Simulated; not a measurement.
# NHS2 (singlet): B3LYP, r2SCANh over a scan of the distance N1–S2, cc-pVDZ, part 2 of 2

Gaussian basis; cc-pVDZ, all electrons in the functionals.

## 15. r2SCANh, 1.617 Å

Contents of in.yaml:

```yaml
crystal:
  periodic: [false, false, false]
  atoms:
    - {symbol: N, position_ang: [0.000000, -0.517765, 0.000000]}
    - {symbol: S, position_ang: [0.000000, 0.137247, -1.478731]}
    - {symbol: S, position_ang: [0.000000, 0.137247, 1.478731]}
    - {symbol: H, position_ang: [0.000000, -1.537291, 0.000000]}
basis:
  gaussian: {orbitals: cc-pVDZ}
magnetization: {spin_polarized: true, initial_magnetization: 0}
hamiltonian: {xc: {name: r2SCANh}}
```

On the command line:

```console
$ dft run in.yaml --threads 1 --pin off --events-out ev --progress --plain --max-ram 2393MiB
```

Log (excerpt; [...] marks lines left out):

```text
Functional definition: r2SCANh
  name "r2SCANh"
  cite "Bursch, Neugebauer, Ehlert & Grimme, J. Chem. Phys. 156, 134105 (2022) doi:10.1063/5.0086040"
  cite "Furness, Kaplan, Ning, Perdew & Sun, J. Phys. Chem. Lett. 11, 8208 (2020) doi:10.1021/acs.jpclett.0c02405"
  cite "Furness, Kaplan, Ning, Perdew & Sun, J. Phys. Chem. Lett. 11, 9248 (2020) doi:10.1021/acs.jpclett.0c03077"
  parent r2scan
[...]
565 factors; integrals over basis functions are off by at most 1.4e-3 eV
[...]
mean field -23172.92285645 eV, -851.5892078034 hartree, gradient 2.2e-6 eV, S^2 0.001504; 5 other end points of the search recorded, 0 dependent functions left out
reference -23172.92286268 eV, -851.5892080321 hartree; 20, 20 occupied and 35, 35 virtual orbitals, 565 factors
Total energy: -23172.92286268 eV, -851.5892080321 hartree
```

Wall time 37 s (1 thread of Arm Neoverse V2, shared host).

From the report: ⟨S²⟩ of the determinant 0.002 (pure singlet: 0.00).

## 16. r2SCANh, 1.769 Å

Contents of in.yaml:

```yaml
crystal:
  periodic: [false, false, false]
  atoms:
    - {symbol: N, position_ang: [0.000000, -0.542655, 0.056191]}
    - {symbol: S, position_ang: [0.000000, 0.173792, -1.561234]}
    - {symbol: S, position_ang: [0.000000, 0.112357, 1.534922]}
    - {symbol: H, position_ang: [0.000000, -1.562181, 0.056191]}
basis:
  gaussian: {orbitals: cc-pVDZ}
magnetization: {spin_polarized: true, initial_magnetization: 0}
hamiltonian: {xc: {name: r2SCANh}}
```

The command is unchanged.

Log (excerpt; [...] marks lines left out):

```text
Functional definition: r2SCANh
  name "r2SCANh"
  cite "Bursch, Neugebauer, Ehlert & Grimme, J. Chem. Phys. 156, 134105 (2022) doi:10.1063/5.0086040"
  cite "Furness, Kaplan, Ning, Perdew & Sun, J. Phys. Chem. Lett. 11, 8208 (2020) doi:10.1021/acs.jpclett.0c02405"
  cite "Furness, Kaplan, Ning, Perdew & Sun, J. Phys. Chem. Lett. 11, 9248 (2020) doi:10.1021/acs.jpclett.0c03077"
  parent r2scan
[...]
566 factors; integrals over basis functions are off by at most 1.4e-3 eV
[...]
mean field -23172.75130332 eV, -851.5829033421 hartree, gradient 1.5e-5 eV, S^2 0.218044; 5 other end points of the search recorded, 0 dependent functions left out
reference -23172.75130967 eV, -851.5829035753 hartree; 20, 20 occupied and 35, 35 virtual orbitals, 566 factors
Total energy: -23172.75130967 eV, -851.5829035753 hartree
```

Wall time 14 s (1 thread of Arm Neoverse V2, shared host).

From the report: ⟨S²⟩ of the determinant 0.218 (pure singlet: 0.00).

From 1.617 Å: +0.172 eV.

## 17. r2SCANh, 1.933 Å

Contents of in.yaml:

```yaml
crystal:
  periodic: [false, false, false]
  atoms:
    - {symbol: N, position_ang: [0.000000, -0.569565, 0.116942]}
    - {symbol: S, position_ang: [0.000000, 0.213303, -1.650431]}
    - {symbol: S, position_ang: [0.000000, 0.085447, 1.595673]}
    - {symbol: H, position_ang: [0.000000, -1.589091, 0.116942]}
basis:
  gaussian: {orbitals: cc-pVDZ}
magnetization: {spin_polarized: true, initial_magnetization: 0}
hamiltonian: {xc: {name: r2SCANh}}
```

Launched as before.

Log (excerpt; [...] marks lines left out):

```text
Functional definition: r2SCANh
  name "r2SCANh"
  cite "Bursch, Neugebauer, Ehlert & Grimme, J. Chem. Phys. 156, 134105 (2022) doi:10.1063/5.0086040"
  cite "Furness, Kaplan, Ning, Perdew & Sun, J. Phys. Chem. Lett. 11, 8208 (2020) doi:10.1021/acs.jpclett.0c02405"
  cite "Furness, Kaplan, Ning, Perdew & Sun, J. Phys. Chem. Lett. 11, 9248 (2020) doi:10.1021/acs.jpclett.0c03077"
  parent r2scan
[...]
567 factors; integrals over basis functions are off by at most 1.4e-3 eV
[...]
mean field -23172.19103070 eV, -851.5623137029 hartree, gradient 1.6e-5 eV, S^2 0.382521; 9 other end points of the search recorded, 0 dependent functions left out
reference -23172.19103716 eV, -851.5623139405 hartree; 20, 20 occupied and 35, 35 virtual orbitals, 567 factors
Total energy: -23172.19103716 eV, -851.5623139405 hartree
```

Wall time 23 s (1 thread of Arm Neoverse V2, shared host).

From the report: ⟨S²⟩ of the determinant 0.383 (pure singlet: 0.00).

From 1.617 Å: +0.732 eV.

## 18. r2SCANh, 2.275 Å

Contents of in.yaml:

```yaml
crystal:
  periodic: [false, false, false]
  atoms:
    - {symbol: N, position_ang: [0.000000, -0.625681, 0.243629]}
    - {symbol: S, position_ang: [0.000000, 0.295697, -1.836440]}
    - {symbol: S, position_ang: [0.000000, 0.029331, 1.722360]}
    - {symbol: H, position_ang: [0.000000, -1.645207, 0.243629]}
basis:
  gaussian: {orbitals: cc-pVDZ}
magnetization: {spin_polarized: true, initial_magnetization: 0}
hamiltonian: {xc: {name: r2SCANh}}
```

Launched as before.

Log (excerpt; [...] marks lines left out):

```text
Functional definition: r2SCANh
  name "r2SCANh"
  cite "Bursch, Neugebauer, Ehlert & Grimme, J. Chem. Phys. 156, 134105 (2022) doi:10.1063/5.0086040"
  cite "Furness, Kaplan, Ning, Perdew & Sun, J. Phys. Chem. Lett. 11, 8208 (2020) doi:10.1021/acs.jpclett.0c02405"
  cite "Furness, Kaplan, Ning, Perdew & Sun, J. Phys. Chem. Lett. 11, 9248 (2020) doi:10.1021/acs.jpclett.0c03077"
  parent r2scan
[...]
567 factors; integrals over basis functions are off by at most 1.5e-3 eV
[...]
mean field -23170.94815017 eV, -851.5166386861 hartree, gradient 1.0e-5 eV, S^2 1.007264; 13 other end points of the search recorded, 0 dependent functions left out
reference -23170.94815696 eV, -851.5166389357 hartree; 20, 20 occupied and 35, 35 virtual orbitals, 567 factors
Total energy: -23170.94815696 eV, -851.5166389357 hartree
```

Wall time 38 s (1 thread of Arm Neoverse V2, shared host).

From the report: ⟨S²⟩ of the determinant 1.007 (pure singlet: 0.00). The determinant is far from a pure spin state, so its energy mixes those of several spin states (harmless only where they are near-degenerate, as at dissociation).

From 1.617 Å: +1.975 eV.

## 19. r2SCANh, 2.566 Å

Contents of in.yaml:

```yaml
crystal:
  periodic: [false, false, false]
  atoms:
    - {symbol: N, position_ang: [0.000000, -0.673430, 0.351424]}
    - {symbol: S, position_ang: [0.000000, 0.365804, -1.994711]}
    - {symbol: S, position_ang: [0.000000, -0.018418, 1.830155]}
    - {symbol: H, position_ang: [0.000000, -1.692956, 0.351424]}
basis:
  gaussian: {orbitals: cc-pVDZ}
magnetization: {spin_polarized: true, initial_magnetization: 0}
hamiltonian: {xc: {name: r2SCANh}}
```

Launched as before.

Log (excerpt; [...] marks lines left out):

```text
Functional definition: r2SCANh
  name "r2SCANh"
  cite "Bursch, Neugebauer, Ehlert & Grimme, J. Chem. Phys. 156, 134105 (2022) doi:10.1063/5.0086040"
  cite "Furness, Kaplan, Ning, Perdew & Sun, J. Phys. Chem. Lett. 11, 8208 (2020) doi:10.1021/acs.jpclett.0c02405"
  cite "Furness, Kaplan, Ning, Perdew & Sun, J. Phys. Chem. Lett. 11, 9248 (2020) doi:10.1021/acs.jpclett.0c03077"
  parent r2scan
[...]
567 factors; integrals over basis functions are off by at most 1.5e-3 eV
[...]
mean field -23170.50242724 eV, -851.5002586704 hartree, gradient 2.2e-6 eV, S^2 1.642246; 15 other end points of the search recorded, 0 dependent functions left out
reference -23170.50243434 eV, -851.5002589313 hartree; 20, 20 occupied and 35, 35 virtual orbitals, 567 factors
Total energy: -23170.50243434 eV, -851.5002589313 hartree
```

Run time: 70 s. Hardware: 1 thread of Arm Neoverse V2, shared host.

From the report: ⟨S²⟩ of the determinant 1.642 (pure singlet: 0.00). The determinant is far from a pure spin state, so its energy mixes those of several spin states (harmless only where they are near-degenerate, as at dissociation).

From 1.617 Å: +2.420 eV.

## 20. r2SCANh, 3.061 Å

Contents of in.yaml:

```yaml
crystal:
  periodic: [false, false, false]
  atoms:
    - {symbol: N, position_ang: [0.000000, -0.754651, 0.534787]}
    - {symbol: S, position_ang: [0.000000, 0.485058, -2.263935]}
    - {symbol: S, position_ang: [0.000000, -0.099639, 2.013518]}
    - {symbol: H, position_ang: [0.000000, -1.774177, 0.534787]}
basis:
  gaussian: {orbitals: cc-pVDZ}
magnetization: {spin_polarized: true, initial_magnetization: 0}
hamiltonian: {xc: {name: r2SCANh}}
```

The command is unchanged.

Log (excerpt; [...] marks lines left out):

```text
Functional definition: r2SCANh
  name "r2SCANh"
  cite "Bursch, Neugebauer, Ehlert & Grimme, J. Chem. Phys. 156, 134105 (2022) doi:10.1063/5.0086040"
  cite "Furness, Kaplan, Ning, Perdew & Sun, J. Phys. Chem. Lett. 11, 8208 (2020) doi:10.1021/acs.jpclett.0c02405"
  cite "Furness, Kaplan, Ning, Perdew & Sun, J. Phys. Chem. Lett. 11, 9248 (2020) doi:10.1021/acs.jpclett.0c03077"
  parent r2scan
[...]
569 factors; integrals over basis functions are off by at most 1.5e-3 eV
[...]
mean field -23170.27199704 eV, -851.4917905166 hartree, gradient 5.1e-6 eV, S^2 1.933915; 8 other end points of the search recorded, 0 dependent functions left out
reference -23170.27200449 eV, -851.4917907906 hartree; 20, 20 occupied and 35, 35 virtual orbitals, 569 factors
Total energy: -23170.27200449 eV, -851.4917907906 hartree
```

It took 44 s on 1 thread of Arm Neoverse V2, shared host.

From the report: ⟨S²⟩ of the determinant 1.934 (pure singlet: 0.00). The determinant is far from a pure spin state, so its energy mixes those of several spin states (harmless only where they are near-degenerate, as at dissociation).

From 1.617 Å: +2.651 eV.

## 21. r2SCANh, 3.577 Å

Contents of in.yaml:

```yaml
crystal:
  periodic: [false, false, false]
  atoms:
    - {symbol: N, position_ang: [0.000000, -0.839319, 0.725929]}
    - {symbol: S, position_ang: [0.000000, 0.609371, -2.544580]}
    - {symbol: S, position_ang: [0.000000, -0.184307, 2.204660]}
    - {symbol: H, position_ang: [0.000000, -1.858845, 0.725929]}
basis:
  gaussian: {orbitals: cc-pVDZ}
magnetization: {spin_polarized: true, initial_magnetization: 0}
hamiltonian: {xc: {name: r2SCANh}}
```

Same command.

Log (excerpt; [...] marks lines left out):

```text
Functional definition: r2SCANh
  name "r2SCANh"
  cite "Bursch, Neugebauer, Ehlert & Grimme, J. Chem. Phys. 156, 134105 (2022) doi:10.1063/5.0086040"
  cite "Furness, Kaplan, Ning, Perdew & Sun, J. Phys. Chem. Lett. 11, 8208 (2020) doi:10.1021/acs.jpclett.0c02405"
  cite "Furness, Kaplan, Ning, Perdew & Sun, J. Phys. Chem. Lett. 11, 9248 (2020) doi:10.1021/acs.jpclett.0c03077"
  parent r2scan
[...]
569 factors; integrals over basis functions are off by at most 1.5e-3 eV
[...]
mean field -23170.18127916 eV, -851.4884566964 hartree, gradient 1.3e-6 eV, S^2 1.996359; 5 other end points of the search recorded, 0 dependent functions left out
reference -23170.18128701 eV, -851.4884569848 hartree; 20, 20 occupied and 35, 35 virtual orbitals, 569 factors
Total energy: -23170.18128701 eV, -851.4884569848 hartree
```

Wall time 36 s (1 thread of Arm Neoverse V2, shared host).

From the report: ⟨S²⟩ of the determinant 1.996 (pure singlet: 0.00). The determinant is far from a pure spin state, so its energy mixes those of several spin states (harmless only where they are near-degenerate, as at dissociation).

From 1.617 Å: +2.742 eV.

## 22. Against the wave-function levels

No level is safe as a reference over these points; UCCSD(T) serves as a yardstick only. It comes from earlier runs at the same points. Energies in eV, counted from 1.617 Å; blanks weren't run or aren't comparable.

```
   level  1.305 Å  1.435 Å  1.617 Å  1.769 Å  1.933 Å  2.275 Å  2.566 Å  3.061 Å  3.577 Å  4.320 Å  5.479 Å
UCCSD(T)    4.027    1.206    0.000    0.092    0.607    1.818             2.241    2.277             2.323
   B3LYP    3.831    1.117    0.000    0.126    0.643    1.894    2.408    2.659    2.750    2.793    2.804
 r2SCANh    3.767    1.067    0.000    0.172    0.732    1.975    2.420    2.651    2.742
```

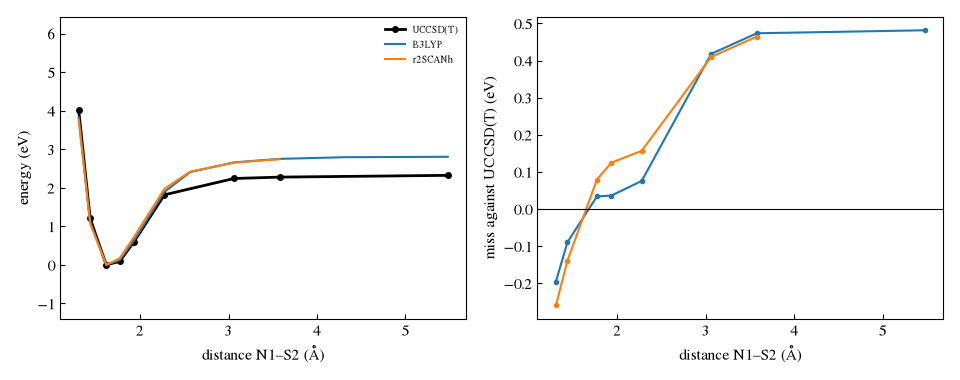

Left: the curves (the axis may cut off levels that run far away). Right: misses against UCCSD(T), in the same colours.

Largest miss and mean time a point (UCCSD(T) took 61 s a point; shared hosts):

```
  level  largest miss (eV)    where  time a point
  B3LYP             +0.481  5.479 Å          19 s
r2SCANh             +0.465  3.577 Å          30 s
```

## 23. Summary of results

This closing draws on all 2 parts.

| quantity | value |
| --- | --- |
| span of the UCCSD(T) curve (points where it is known) | 4.027 eV |
| largest miss, B3LYP | +0.481 eV (5.479 Å) |
| largest miss, r2SCANh | +0.465 eV (3.577 Å) |

What this shows: Misses are known at 8 of 10 points at best, and only functionals with that many are ranked. B3LYP strays by up to 0.481 eV, at 5.479 Å. B3LYP clearly breaks the spin symmetry at some points (⟨S²⟩ up to 2.01 above the pure value), so energy there is bought with a mixed spin. Functionals and the yardstick converge differently with the basis, so part of each miss in cc-pVDZ is the basis. The yardstick itself may be off where one determinant is a poor start.
